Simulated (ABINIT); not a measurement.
# A GW chain in ABINIT: Mg2Si (Fm-3m), part 2 of 3

How does a plane-wave GW calculation on Mg2Si (Fm-3m) run from the first input to the gap?

ABINIT 10.8.3; PBE and many-body steps on it, plane waves. Known limits of the many-body steps: not at the basis limit; mesh may overstate the screening; coarse k mesh.

So far. Step 2 (Ground state): The gap is indirect, with the least direct gap 1.66 eV higher.

### 3. Bands along the symmetry lines

Level of this step: DFT, PBE, plane waves, norm-conserving pseudopotentials (ABINIT).

The cheap functional maps the bands first; the places of the edges decide which points the dearer methods must see.

Contents of run.abi:

```
acell 3*1.0 Angstrom
rprim 
  -0.000000000000 3.175000000000 3.175000000000
  3.175000000000 -0.000000000000 3.175000000000
  3.175000000000 3.175000000000 -0.000000000000
ntypat 2
znucl 12 14
natom 3
typat 1 1 2
xred 
  0.250000000000 0.250000000000 0.250000000000
  0.750000000000 0.750000000000 0.750000000000
  0.000000000000 0.000000000000 0.000000000000
pp_dirpath "pseudos"
pseudos "Mg.upf, Si.upf"
ecut 38
iscf -2
irdden 1
kptopt 0
nkpt 50
kpt 
  0.00000000 0.00000000 0.00000000
  0.06250000 0.00000000 0.06250000
  0.12500000 0.00000000 0.12500000
  0.18750000 0.00000000 0.18750000
  0.25000000 0.00000000 0.25000000
  0.31250000 0.00000000 0.31250000
  0.37500000 0.00000000 0.37500000
  0.43750000 0.00000000 0.43750000
  0.50000000 0.00000000 0.50000000
  0.51562500 0.03125000 0.51562500
  0.53125000 0.06250000 0.53125000
  0.54687500 0.09375000 0.54687500
  0.56250000 0.12500000 0.56250000
  0.57812500 0.15625000 0.57812500
  0.59375000 0.18750000 0.59375000
  0.60937500 0.21875000 0.60937500
  0.62500000 0.25000000 0.62500000
  0.37500000 0.37500000 0.75000000
  0.32812500 0.32812500 0.65625000
  0.28125000 0.28125000 0.56250000
  0.23437500 0.23437500 0.46875000
  0.18750000 0.18750000 0.37500000
  0.14062500 0.14062500 0.28125000
  0.09375000 0.09375000 0.18750000
  0.04687500 0.04687500 0.09375000
  0.00000000 0.00000000 0.00000000
  0.06250000 0.06250000 0.06250000
  0.12500000 0.12500000 0.12500000
  0.18750000 0.18750000 0.18750000
  0.25000000 0.25000000 0.25000000
  0.31250000 0.31250000 0.31250000
  0.37500000 0.37500000 0.37500000
  0.43750000 0.43750000 0.43750000
  0.50000000 0.50000000 0.50000000
  0.50000000 0.46875000 0.53125000
  0.50000000 0.43750000 0.56250000
  0.50000000 0.40625000 0.59375000
  0.50000000 0.37500000 0.62500000
  0.50000000 0.34375000 0.65625000
  0.50000000 0.31250000 0.68750000
  0.50000000 0.28125000 0.71875000
  0.50000000 0.25000000 0.75000000
  0.50000000 0.21875000 0.71875000
  0.50000000 0.18750000 0.68750000
  0.50000000 0.15625000 0.65625000
  0.50000000 0.12500000 0.62500000
  0.50000000 0.09375000 0.59375000
  0.50000000 0.06250000 0.56250000
  0.50000000 0.03125000 0.53125000
  0.50000000 0.00000000 0.50000000
istwfk *1
nband 22
nbdbuf 5
tolwfr 1e-07
nstep 50
prtwf 0
prtvol 0
indata_prefix "in"
outdata_prefix "out"
tmpdata_prefix "tmp"
```

Launch:

```
$ OMP_NUM_THREADS=1 mpirun -n 8 abinit run.abi > log
```

Numbers of over 12 decimals in the logs are rounded to 6 here.

Output:

```text
.Version 10.8.3 of ABINIT. v10.8.2 released Aug 2026.

 Symmetries : space group Fm -3 m (#225); Bravais cF (face-center cubic)
[... echo of the input left out ...]
== DATASET  1 ==================================================================
-   mpi_nproc: 8, omp_nthreads: 1 (-1 if OMP is not activated)

--- !DatasetInfo
iteration_state: {dtset: 1, }
dimensions: {natom: 3, nkpt: 50, mband: 22, nsppol: 1, nspinor: 1, nspden: 1, mpw: 4909, }
cutoff_energies: {ecut:  38.0, pawecutdg:  -1.0, }
electrons: {nelect:   2.40000000E+01, charge:   0.00000000E+00, occopt:   1.00000000E+00, tsmear:   1.00000000E-02, }

 Real(R)+Recip(G) space primitive vectors, cartesian coordinates (Bohr,Bohr^-1):
 R(1)=  0.0000000  5.9998804  5.9998804  G(1)= -0.0833350  0.0833350  0.0833350
 R(2)=  5.9998804  0.0000000  5.9998804  G(2)=  0.0833350 -0.0833350  0.0833350
 R(3)=  5.9998804  5.9998804  0.0000000  G(3)=  0.0833350  0.0833350 -0.0833350
 Unit cell volume ucvol=  4.3197418E+02 bohr^3
 Angles (23,13,12)=  6.00000000E+01  6.00000000E+01  6.00000000E+01 degrees

 getcut: wavevector=  0.0000  0.0000  0.0000  ngfft=  48  48  48
         ecut(hartree)=     38.000   => boxcut(ratio)=   2.03858

--- Pseudopotential description ------------------------------------------------
- Mg Generated using ONCVPSP code by D. R. Hamann
- 12.00000  10.00000  171031                  znucl, zion, pspdat
12 -101130 1 -1 1510                          pspcod,pspxc,lmax,lloc,mmax
     nproj     2     2     0
  pspatm : epsatm=    9.22893308
         --- l  ekb(1:nproj) -->
             0    2.250005   -0.808630
             1   -6.469357   -2.503313
 pspatm: atomic psp has been read  and splines computed

- Si Generated using ONCVPSP code by D. R. Hamann
- 14.00000   4.00000  171031                  znucl, zion, pspdat
12 -101130 2 -1 1510                          pspcod,pspxc,lmax,lloc,mmax
     nproj     2     2     2
  pspatm : epsatm=    9.34321561
         --- l  ekb(1:nproj) -->
             0    5.168965    0.829883
[...]
pspatm: atomic psp has been read  and splines computed

--------------------------------------------------------------------------------

================================================================================
 prteigrs : about to open file out_EIG
 Non-SCF case, kpt    1 (  0.00000  0.00000  0.00000), residuals and eigenvalues=
  1.58E-08  2.35E-08  1.25E-08  2.96E-08  5.42E-08  1.30E-08  1.71E-08  8.31E-08
  1.72E-08  2.31E-08  3.87E-08  9.24E-08  2.17E-08  3.21E-08  5.11E-08  7.43E-08
  9.19E-09  2.16E-08  4.91E-08  4.15E-08  7.48E-08  2.56E-07
 -2.6410E+00 -2.6409E+00 -1.4200E+00 -1.4200E+00 -1.4200E+00 -1.4195E+00
 -1.4195E+00 -1.4195E+00 -1.8403E-01  1.5113E-01  1.5113E-01  1.5113E-01
[...]
3.8913E-01  4.1955E-01  4.1955E-01  4.1955E-01
 Non-SCF case, kpt    2 (  0.06250  0.00000  0.06250), residuals and eigenvalues=
[...]
3.9816E-01  4.2283E-01  4.2283E-01  4.3870E-01
 Non-SCF case, kpt    3 (  0.12500  0.00000  0.12500), residuals and eigenvalues=
[...]
4.2192E-01  4.3281E-01  4.3281E-01  4.6657E-01
[...]
Non-SCF case, kpt   49 (  0.50000  0.03125  0.53125), residuals and eigenvalues=
[...]
Non-SCF case, kpt   50 (  0.50000  0.00000  0.50000), residuals and eigenvalues=
[...]
--- !ResultsGS
iteration_state: {dtset: 1, }
comment   : Summary of ground state results
lattice_vectors:
- [ -0.0000000,   5.9998804,   5.9998804, ]
- [  5.9998804,  -0.0000000,   5.9998804, ]
- [  5.9998804,   5.9998804,  -0.0000000, ]
lattice_lengths: [   8.48511,    8.48511,    8.48511, ]
lattice_angles: [ 60.000,  60.000,  60.000, ] # degrees, (23, 13, 12)
lattice_volume:   4.3197418E+02
convergence: {deltae:  0.000E+00, res2:  0.000E+00, residm:  9.987E-08, diffor:  0.000E+00, }
etotal    :  -1.23040071E+02
entropy   :   0.00000000E+00
fermie    :   1.51128634E-01
cartesian_stress_tensor: null
pressure_GPa: null
xred      :
- [  2.5000E-01,   2.5000E-01,   2.5000E-01, Mg]
- [  7.5000E-01,   7.5000E-01,   7.5000E-01, Mg]
- [  0.0000E+00,   0.0000E+00,   0.0000E+00, Si]
cartesian_forces: null
force_length_stats: {min: null, max: null, mean: null, }

 Integrated electronic density in atomic spheres:
 ------------------------------------------------
 Atom  Sphere_radius  Integrated_density
[...]
================================================================================

 ----iterations are completed or convergence reached----

 Mean square residual over all n,k,spin=   37.563E-09; max=  99.869E-09
 reduced coordinates (array xred) for    3 atoms
[...]
0.750000000000      0.750000000000      0.750000000000
       0.000000000000      0.000000000000      0.000000000000

 cartesian coordinates (angstrom) at end:
[...]
2      4.762500     4.762500     4.762500
    3      0.000000     0.000000     0.000000
 length scales=  1.889726125908  1.889726125908  1.889726125908 bohr
              =  1.000000000000  1.000000000000  1.000000000000 angstroms
 prteigrs : about to open file out_EIG
 Eigenvalues (hartree) for nkpt=  50  k points:
 kpt#   1, nband= 22, wtk=  1.00000, kpt=  0.0000  0.0000  0.0000 (reduced coord)
[...]
kpt#   2, nband= 22, wtk=  1.00000, kpt=  0.0625  0.0000  0.0625 (reduced coord)
[...]
kpt#   3, nband= 22, wtk=  1.00000, kpt=  0.1250  0.0000  0.1250 (reduced coord)
[...]
kpt#  49, nband= 22, wtk=  1.00000, kpt=  0.5000  0.0313  0.5313 (reduced coord)
[...]
0.44354    0.46027    0.47994    0.50057    0.50278    0.55463
 kpt#  50, nband= 22, wtk=  1.00000, kpt=  0.5000  0.0000  0.5000 (reduced coord)
  -2.64096   -2.64092   -1.42018   -1.42010   -1.42010   -1.41945   -1.41945   -1.41940
  -0.11089   -0.01199    0.07956    0.07956    0.15858    0.16609    0.44282    0.44282
   0.46018    0.46018    0.47537    0.48861    0.49673    0.55053

== END DATASET(S) ==============================================================
================================================================================

 -outvars: echo values of variables after computation  --------
            nband          22
             nkpt          50
          spgroup         225
 [... the other variables as echoed above ...]

 Calculation completed.
```

Run time: 10 s. Hardware: 8 MPI ranks of Arm Neoverse V1, shared host; peak memory 0.59 GiB; 82 s of CPU time.

This step gave:

* gap: 0.2027 eV
* k of the valence top: 0, 0, 0
* k of the conduction bottom: 0.5, 0, 0.5
* least direct gap: 1.861 eV

The gap is 0.203 eV, as in the run before at this level.

The electronic bands at the labelled points (eV, zero at the top of the highest filled band):

| point | band 9 | band 10 | band 11 | band 12 | band 13 | band 14 | band 15 | band 16 |
| --- | --- | --- | --- | --- | --- | --- | --- | --- |
| Γ | -9.12 | 0.00 | 0.00 | 0.00 | 1.86 | 2.56 | 2.56 | 2.56 |
| X | -7.13 | -4.44 | -1.95 | -1.95 | 0.20 | 0.41 | 7.94 | 7.94 |
| U | -7.15 | -4.01 | -3.44 | -1.63 | 0.70 | 2.98 | 5.86 | 6.08 |
| jump to K | -7.15 | -4.01 | -3.44 | -1.63 | 0.70 | 2.98 | 5.86 | 6.08 |
| Γ | -9.12 | 0.00 | 0.00 | 0.00 | 1.86 | 2.56 | 2.56 | 2.56 |
| L | -7.69 | -4.76 | -0.70 | -0.70 | 1.25 | 2.55 | 2.55 | 5.01 |
| W | -7.08 | -3.60 | -3.60 | -2.66 | 2.67 | 3.57 | 3.57 | 3.90 |
| X | -7.13 | -4.44 | -1.95 | -1.95 | 0.20 | 0.41 | 7.94 | 7.94 |

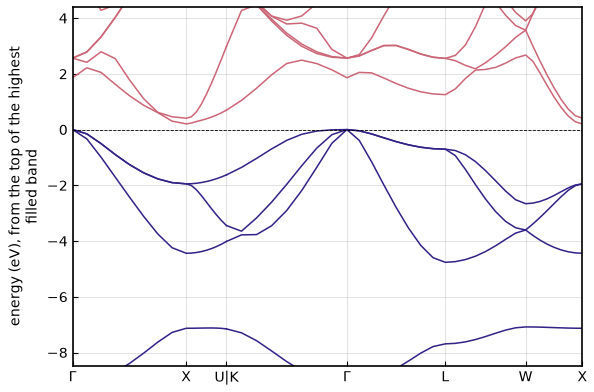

Electronic bands along the path; lines of filled and empty bands in two colours.

### 4. Empty states on the mesh, 4×4×4 mesh, 240 bands

The sums over transitions need many empty states on a uniform mesh; this step solves for them.

Contents of run.abi:

```
acell 3*1.0 Angstrom
rprim 
  -0.000000000000 3.175000000000 3.175000000000
  3.175000000000 -0.000000000000 3.175000000000
  3.175000000000 3.175000000000 -0.000000000000
ntypat 2
znucl 12 14
natom 3
typat 1 1 2
xred 
  0.250000000000 0.250000000000 0.250000000000
  0.750000000000 0.750000000000 0.750000000000
  0.000000000000 0.000000000000 0.000000000000
pp_dirpath "pseudos"
pseudos "Mg.upf, Si.upf"
ecut 38
ngkpt 4 4 4
nshiftk 1
shiftk 0 0 0
kptopt 1
chksymbreak 0
irdden 1
istwfk *1
nband 240
prtvol 0
optdriver 6
gwr_task "HDIAGO"
paral_kgb 0
occopt 1
indata_prefix "in"
outdata_prefix "out"
tmpdata_prefix "tmp"
```

Output:

```text
[banner, memory and clock lines left out]
.Version 10.8.3 of ABINIT. v10.8.2 released Aug 2026.

 Symmetries : space group Fm -3 m (#225); Bravais cF (face-center cubic)
[... echo of the input left out ...]
== DATASET  1 ==================================================================
-   mpi_nproc: 8, omp_nthreads: 1 (-1 if OMP is not activated)

--- !DatasetInfo
iteration_state: {dtset: 1, }
dimensions: {natom: 3, nkpt: 8, mband: 240, nsppol: 1, nspinor: 1, nspden: 1, mpw: 4909, }
cutoff_energies: {ecut:  38.0, pawecutdg:  -1.0, }
electrons: {nelect:   2.40000000E+01, charge:   0.00000000E+00, occopt:   1.00000000E+00, tsmear:   1.00000000E-02, }

.Using double precision arithmetic; gwpc =  8

- Reading GS density from: in_DEN

--- Pseudopotential description ------------------------------------------------
- Mg Generated using ONCVPSP code by D. R. Hamann
- 12.00000  10.00000  171031                  znucl, zion, pspdat
12 -101130 1 -1 1510                          pspcod,pspxc,lmax,lloc,mmax
     nproj     2     2     0
  pspatm : epsatm=    9.22893308
         --- l  ekb(1:nproj) -->
             0    2.250005   -0.808630
             1   -6.469357   -2.503313
 pspatm: atomic psp has been read  and splines computed

- Si Generated using ONCVPSP code by D. R. Hamann
- 14.00000   4.00000  171031                  znucl, zion, pspdat
12 -101130 2 -1 1510                          pspcod,pspxc,lmax,lloc,mmax
     nproj     2     2     2
  pspatm : epsatm=    9.34321561
         --- l  ekb(1:nproj) -->
             0    5.168965    0.829883
             1    2.571282    0.578307
             2   -2.427311   -0.488097
 pspatm: atomic psp has been read  and splines computed

   6.67225963E+02                                ecore*ucvol(ha*bohr**3)

 Total charge density [el/Bohr^3]
)     Maximum=    3.3929E+00  at reduced coord.    0.7292    0.7708    0.7917
)     Minimum=    1.5886E-03  at reduced coord.    0.0000    0.0000    0.0000
   Integrated=    2.4000E+01

 === KS gaps after direct diagonalization ===
 Indirect band gap semiconductor
 Fundamental gap:     0.203 (eV)
   VBM:     4.112 (eV) at k: [ 0.0000E+00,  0.0000E+00,  0.0000E+00]
   CBM:     4.315 (eV) at k: [ 5.0000E-01,  5.0000E-01,  0.0000E+00]
 Direct gap:         1.861 (eV) at k: [ 0.0000E+00,  0.0000E+00,  0.0000E+00]

== END DATASET(S) ==============================================================

 -outvars: echo values of variables after computation  --------
           etotal      0.0000000000E+00
            nband         240
             nkpt           8
          spgroup         225
 [... the other variables as echoed above ...]

 Calculation completed.
```

Wall time 89 s (8 MPI ranks); peak memory 10 GiB.

Numbers from this step:

| Quantity | Value |
| --- | --- |
| gap | 0.2028 eV |
| k of the valence top | 0, 0, 0 |
| k of the conduction bottom | 0.5, 0.5, 0 |
| least direct gap | 1.861 eV |
| k points computed | 8 |
| lowest point of the top converged band, above the valence top | 120.8758 eV |

On this mesh the gap is 0.203 eV.

### 5. Screening, 4×4×4 mesh, 232 bands, screening to 179.6 eV

The RPA dielectric matrix is built and inverted for each q.

This step: RPA screening on PBE, plane waves, norm-conserving pseudopotentials.

Changes to run.abi since step 4:

```diff
@@ -21,10 +21,11 @@
 chksymbreak 0
-irdden 1
 istwfk *1
-nband 240
-prtvol 0
-optdriver 6
-gwr_task "HDIAGO"
-paral_kgb 0
 occopt 1
+irdwfk 1
+optdriver 3
+nband 232
+ecuteps 6.6
+inclvkb 2
+awtr 1
+symchi 1
 indata_prefix "in"
```

Output:

```text
.Version 10.8.3 of ABINIT. v10.8.2 released Aug 2026.

 Symmetries : space group Fm -3 m (#225); Bravais cF (face-center cubic)
[... echo of the input left out ...]
== DATASET  1 ==================================================================
-   mpi_nproc: 8, omp_nthreads: 1 (-1 if OMP is not activated)

--- !DatasetInfo
iteration_state: {dtset: 1, }
dimensions: {natom: 3, nkpt: 8, mband: 232, nsppol: 1, nspinor: 1, nspden: 1, mpw: 4909, }
cutoff_energies: {ecut:  38.0, pawecutdg:  -1.0, }
electrons: {nelect:   2.40000000E+01, charge:   0.00000000E+00, occopt:   1.00000000E+00, tsmear:   1.00000000E-02, }

 SCREENING: Calculation of the susceptibility and dielectric matrices

 Based on a program developped by R.W. Godby, V. Olevano, G. Onida, and L. Reining.
 Incorporated in ABINIT by V. Olevano, G.-M. Rignanese, and M. Torrent.
.Using double precision arithmetic ; gwpc =  8

[... cell and pseudopotentials left out ...]
--------------------------------------------------------------------------------

 ==== K-mesh for the wavefunctions ====
 Number of points in the irreducible wedge :     8
[... list of points left out ...]
 Together with 48 symmetry operations and time-reversal symmetry
 yields    64 points in the full Brillouin Zone.

 ==== Q-mesh for the screening function ====
 Number of points in the irreducible wedge :     8
[... list of points left out ...]
 Together with 48 symmetry operations and time-reversal symmetry
 yields    64 points in the full Brillouin Zone.

 setmesh: FFT mesh size selected  =    36x   36x   36
          total number of points  =        46656

 vcoul_init : cutoff-mode = AUXILIARY_FUNCTION
 q-points for optical limit:   1
     1)      0.000010    0.000020    0.000030

- screening: taking advantage of time-reversal symmetry
- Maximum band index for partially occupied states nbvw = 12
- Remaining bands to be divided among processors   nbcw = 220
- Number of bands treated by each node ~27

 Number of electrons calculated from density =   24.0000; Expected =   24.0000
 average of density, n =  0.055559
 r_s =    1.6257
 omega_plasma =   22.7370 [eV]

 calculating chi0 at frequencies [eV] :
  1    0.000000E+00    0.000000E+00
  2    0.000000E+00    2.273696E+01

--------------------------------------------------------------------------------
  q-point number  1        q = ( 0.000000, 0.000000, 0.000000) [r.l.u.]
--------------------------------------------------------------------------------
[... chi0 elements left out ...]
 For q-point:  0.000010 0.000020 0.000030
  dielectric constant =  27.7262
  dielectric constant without local fields =  31.6026

  Average fulfillment of the sum rule on Im[epsilon] for q-point    1 :     72.41  [%]
[... wings left out ...]
  q-point number  2        q = ( 0.250000, 0.000000, 0.000000) [r.l.u.]
--------------------------------------------------------------------------------
[... chi0 elements left out ...]
  Average fulfillment of the sum rule on Im[epsilon] for q-point    2 :     77.85  [%]

 [... 6 further q-points ...]
```

It took 75 s on 8 MPI ranks; peak memory 2.9 GiB.

Numbers from this step:

* ε∞ with local fields, on this mesh, along the program's q direction: 27.73
* the same without local fields: 31.60
* plasma frequency: 22.74 eV
* plane waves in the screening matrix: 339

Local fields lower ε∞ by 12 %.

(Part 2 of 3 ends here.)

[Paths, hosts, dates, memory and timing lines, banners, echoed tables and standing remarks are left out of the program output.]

[Logs are printed without paths, hosts, clocks, repeated set-up lines and the standing remarks that a program may print on its own settings, such as how far it seeks lower states.]

[Runs of the session that timed out or met a known fault of the program may be left out.]

[Hosts, paths, dates, database ids (printed as entryN), source tags and the programs' standing remarks are cut or masked in the printed files.]

[G0W0 gaps are taken among the corrected bands and points alone; a level outside them can change the order at an edge.]

[Where the unnamed code stands beside ABINIT at settings called matched, ABINIT's density can come from a denser mesh and the files from another edition; pairs whose starting gaps differed by over 0.03 eV were left out, so agreement reads better than it is.]
